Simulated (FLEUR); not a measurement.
## Energy mapping worked by hand: EuSe

Can a spin model with one coupling foretell the energy of a further order of EuSe?

Program: FLEUR MaX-R8.1. Level of theory: LDA (VWN) with U = 4.02 eV, J = 0.7 eV on Eu f; all-electron FLAPW, Dirac cores, scalar-relativistic bands. Results are calculated unless marked as measured.

## 1. Starting point

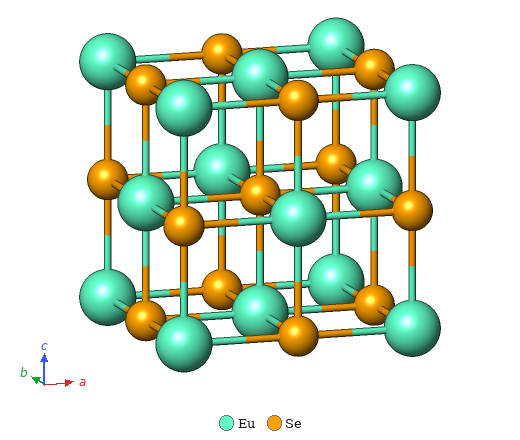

The starting structure, seen slightly off an axis (europium green, selenium orange). This picture shows the conventional cell, with its axes. Some periodic images of atoms are drawn too.

## 2. The parallel order

All energies count from this run. A Hubbard U acts on the open shell, since semilocal functionals spread its electrons too much.

The file n_mmp_mat seeds the f occupations with whole cubic orbitals by Hund's first rule, so that the U acts from the first pass. inpgen writes inp.xml from crystal.txt; cutoffs, mixing, functional, smearing and local orbitals are then set in the file. The k list default-1 (kpts.xml, not shown) is a Γ-centred 6×6×6 mesh; where the ranks do not divide the number of points, some are split in two of half the weight.

inp.xml

```
<?xml version="1.0" encoding="UTF-8" standalone="no"?>
<fleurInput fleurInputVersion="0.39">
   <comment>
      EuSe
   </comment>
   <calculationSetup>
      <cutoffs Kmax="3.6" Gmax="10.8" GmaxXC="10.8" numbands="0"/>
      <scfLoop itmax="130" minDistance="0.0001" maxIterBroyd="15" imix="Anderson" alpha="0.05" precondParam="0.0" spinf="2.0" sdNocoIR="T"/>
      <coreElectrons ctail="T" frcor="F" kcrel="0" coretail_lmax="0"/>
      <xcFunctional name="vwn" relativisticCorrections="F"/>
      <magnetism jspins="2"/>
      <soc l_soc="F" theta="0.0" phi="0.0" spav="F"/>
      <expertModes spex="0" secvar="F"/>
      <geometryOptimization l_f="F" forcealpha="1.0" forcemix="BFGS" epsdisp="0.00001" epsforce="0.00001"/>
      <ldaU l_linMix="F" mixParam="0.05" spinf="1.0"/>
   </calculationSetup>
   <cell>
      <bzIntegration valenceElectrons="33.0" mode="hist" fermiSmearingEnergy="0.00293995">
         <kPointListSelection listName="default-1"/>
         <xi:include xmlns:xi="http://www.w3.org/2001/XInclude" href="kpts.xml"> </xi:include>
      </bzIntegration>
      <xi:include xmlns:xi="http://www.w3.org/2001/XInclude" href="sym.xml"> </xi:include>
      <bulkLattice scale="1.0">
         <bravaisMatrix>
            <row-1>    0.0000000000000000     5.8496472186992996     5.8496472186992996</row-1>
            <row-2>    5.8496472186992996     0.0000000000000000     5.8496472186992996</row-2>
            <row-3>    5.8496472186992996     5.8496472186992996     0.0000000000000000</row-3>
         </bravaisMatrix>
      </bulkLattice>
   </cell>
   <atomSpecies>
      <species name="Europium (7.000" element="Eu" atomicNumber="63">
         <mtSphere radius="2.8" gridPoints="925" logIncrement="0.014"/>
         <atomicCutoffs lmax="10" lnonsphr="8"/>
         <electronConfig flipSpins="F">
            <coreConfig>(1s1/2) (2s1/2) (2p1/2) (2p3/2) (3s1/2) (3p1/2) (3p3/2) (4s1/2) (3d3/2) (3d5/2) (4p1/2) (4p3/2) (4d3/2) (4d5/2)</coreConfig>
            <valenceConfig>(5s1/2) (5p1/2) (5p3/2) (6s1/2) (4f5/2) (4f7/2)</valenceConfig>
            <stateOccupation state="(4f5/2)" spinUp="3.0" spinDown="0.0"/>
            <stateOccupation state="(4f7/2)" spinUp="4.0" spinDown="0.0"/>
         </electronConfig>
         <energyParameters s="6" p="6" d="5" f="4"/>
         <ldaU l="3" U="4.02" J="0.7" l_amf="F"/>
         <lo type="SCLO" l="0" n="5" eDeriv="0"/>
         <lo type="SCLO" l="1" n="5" eDeriv="0"/>
      </species>
      <species name="Selenium (Se)" element="Se" atomicNumber="34">
         <mtSphere radius="2.8" gridPoints="925" logIncrement="0.014"/>
         <atomicCutoffs lmax="10" lnonsphr="8"/>
         <electronConfig flipSpins="F">
            <coreConfig>(1s1/2) (2s1/2) (2p1/2) (2p3/2) (3s1/2) (3p1/2) (3p3/2)</coreConfig>
            <valenceConfig>(4s1/2) (3d3/2) (3d5/2) (4p1/2) (4p3/2)</valenceConfig>
            <stateOccupation state="(4p1/2)" spinUp="0.666667" spinDown="0.666667"/>
            <stateOccupation state="(4p3/2)" spinUp="1.333333" spinDown="1.333333"/>
         </electronConfig>
         <energyParameters s="4" p="4" d="3" f="4"/>
      </species>
   </atomSpecies>
   <atomGroups>
      <atomGroup species="Europium (7.000">
         <relPos label="                   1">.0000000000 .0000000000 .0000000000</relPos>
         <force calculate="T" relaxXYZ="TTT"/>
      </atomGroup>
      <atomGroup species="Selenium (Se)">
         <relPos label="                   2">1.000/2.000 1.000/2.000 1.000/2.000</relPos>
         <force calculate="T" relaxXYZ="TTT"/>
      </atomGroup>
   </atomGroups>
   <output dos="F" band="F" slice="F">
      <bandDOS minEnergy="-.5*Htr" maxEnergy="0.5*Htr" sigma="0.015" storeEVData="T"/>
      <plotting iplot="0" polar="F">
         <plot TwoD="T" vec1="  1.0  0.0  0.0" vec2="  0.0  1.0  0.0" vec3="  0.0  0.0  1.0" zero="  0.0  0.0  0.0" file="plot"/>
      </plotting>
      <moessbauerParams electricFieldGradient="F" isomerShift="F" coreHyperfine="F" valenceHyperfine="F"/>
   </output>
</fleurInput>
```

crystal.txt

```
EuSe
&input film=F cartesian=F /
0.00000000000  3.09550000000  3.09550000000
3.09550000000  0.00000000000  3.09550000000
3.09550000000  3.09550000000  0.00000000000
1.8897261246
1.0 1.0 1.0

2
63 0.00000000000  0.00000000000  0.00000000000 : 7.000
34 0.50000000000  0.50000000000  0.50000000000

&kpt div1=6 div2=6 div3=6 gamma=T /
```

Run with:

```bash
$ OMP_NUM_THREADS=1 inpgen -f crystal.txt > inpgen.log  # inp.xml is then edited as shown
$ OMP_NUM_THREADS=1 mpirun -n 4 fleur_MPI > fleur.log
```

The program printed:

```text
Welcome to FLEUR        (www.flapw.de)
      MaX-Release 8.1          (www.max-centre.eu)

 ========== k-point set info ==========
 Selected k-point list: default-1
 k-point list type: mesh
 6 x 6 x 6
 Number of k points: 16

 [... set-up left out ...]
 Iteration:     1   Distance:       5.23210387 me/bohr^3
 Iteration:     2   Distance:       4.72920266 me/bohr^3
 Iteration:     3   Distance:       2.53339383 me/bohr^3
 Iteration:     4   Distance:       1.63615591 me/bohr^3
 Iteration:     5   Distance:       1.05445338 me/bohr^3
[...]
[... left out ...]
            <freeEnergy value="-13272.3579760851"/>
            <extrapolationTo0K value="-13272.3579694395"/>
         </totalEnergy>
         [... left out ...]
         <ldaUDensityMatrixConvergence>
            <distance spin="1" distance="0.000000"/>
            <distance spin="2" distance="0.000000"/>
         </ldaUDensityMatrixConvergence>
         <densityConvergence units="me/bohr^3">
            <chargeDensity spin="1" distance="0.0000187573"/>
            <chargeDensity spin="2" distance="0.0000152180"/>
            <overallChargeDensity distance="0.0000304450"/>
            <spinDensity distance="0.0000154901"/>
         </densityConvergence>
      </iteration>
```

Elapsed: 7.7 s, on 4 MPI ranks of Intel Xeon 6975P-C (Granite Rapids), shared host; peak memory 0.24 GiB.

Spin moment in the muffin-tin sphere by atom:

| atom | spin moment in the muffin-tin sphere (μB) |
| --- | --- |
| Eu1 | 6.94 |
| Se2 | -0.06 |

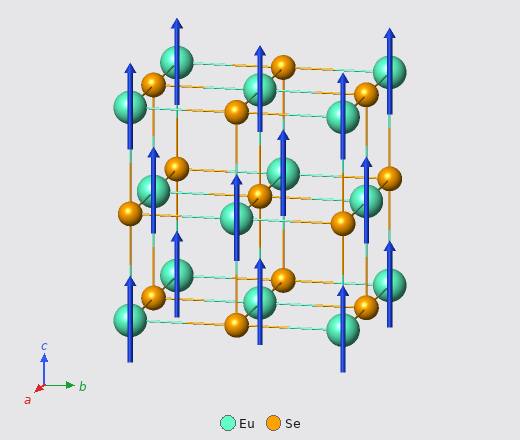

Spin moment in the muffin-tin sphere as arrows, the longest 6.94 μB. Up and down stand for the sign. Arrows give size and sign along the axis of quantisation, drawn up and down the page. Some periodic images of atoms are drawn too.

Read from the output:

```yaml
free_energy: -361159.2593 eV
program_s_band_gap_on_this_mesh_in_a_metal_only_a_level_spacing: 0.6621 eV
magnetization: 7 μB
final_state: ferromagnetic, with opposed induced moments
```

After 15 cycles the largest moment stands at 6.94 μB.

## 3. The orders used for the fit

The other orders were run with the same settings, on meshes that hold the same points. Free energies are divided by the number of Eu atoms; q is in fractions of the reciprocal vectors of the first run's cell.

| order | atoms | mesh | free energy (eV) | eV per Eu | largest moment (μB) |
| --- | --- | --- | --- | --- | --- |
| F + | 2 | 6×6×6 | -361159.2593 | -361159.2593 | 6.94 |
| AF q=(0,0,1/2) +- | 4 | 6×6×3 | -722318.5155 | -361159.2578 | 6.94 |

## 4. Counting neighbours

With E = −Σ J e_i·e_j over ordered pairs of unit vectors, turning a neighbour from parallel to opposed costs 2J a Eu atom. So an order lies 2 Σ n J over the parallel one, n being the opposed neighbours in each shell.

| shell | distance (Å) | neighbours | opposed in AF q=(0,0,1/2) +- | opposed in AF q=(0,1/2,1/2) +- |
| --- | --- | --- | --- | --- |
| J1 | 4.38 | 12 | 6 | 8 |
| J2 | 6.19 | 6 | 6 | 0 |

Only J1 is kept.

## 5. Solving

```
2 × 6 × J1 = +1.5 meV    (AF q=(0,0,1/2) +-)
J1 = +0.12 meV
```

## 6. The test

The couplings now give the orders that were left out:

```
2 × 8 × (+0.12) = +1.9 meV    (AF q=(0,1/2,1/2) +-)
```

The runs themselves:

| order | atoms | mesh | free energy (eV) | eV per Eu | largest moment (μB) | over the parallel order (meV) | foretold (meV) |
| --- | --- | --- | --- | --- | --- | --- | --- |
| AF q=(0,1/2,1/2) +- | 4 | 6×3×6 | -722318.5085 | -361159.2542 | 6.93 | +5.0 | +1.9 |

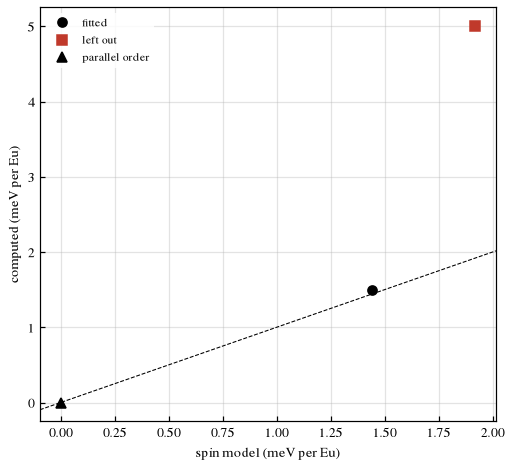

Computed energies of the orders against the model; the dashed line marks agreement.

## 7. One more shell

One try is to add the next shell, though changing moments can also cause the miss. Both differences then fix both couplings, and no order is left for a test.

```
2 × 6 × J1 + 2 × 6 × J2 = +1.5 meV    (AF q=(0,0,1/2) +-)
2 × 8 × J1 = +5.0 meV    (AF q=(0,1/2,1/2) +-)
J1 = +0.31 meV
J2 = -0.19 meV
```

## 8. Outcome

```yaml
effective_coupling_of_the_reversed_pairs_counted_on_j1_eu_eu_at_4p38_a: 0.12 meV
largest_miss_on_the_orders_left_out: 3.1 meV
j1_with_two_shells: 0.31 meV
j2_with_two_shells: -0.19 meV
```

The model misses the order left out by 3.1 meV, 62 % of the largest distance from the parallel order, so it fails: these couplings alone don't describe the crystal. With the next shell added the couplings are J1 = +0.31 and J2 = -0.19 meV, untested. The largest moments of the orders differ by 0.13 % of the greatest. One difference fixes one number: it sums all reversed shells and need not be the coupling of the nearest one, even in sign. The f shell is half filled, so the spin-only picture is fair.

[Logs and program files are shortened in this print: banners, set-up blocks, solver, clock and traceback lines can be left out without a mark of their own.]

[Logs are printed without paths, hosts, clocks, repeated set-up lines and the standing remarks that a program may print on its own settings, such as how far it seeks lower states.]

[Hosts, paths, dates, database ids (printed as entryN), source tags and the programs' standing remarks are cut or masked in the printed files.]

[Where a cell is said to come from a database of computed structures, the database is the Materials Project.]
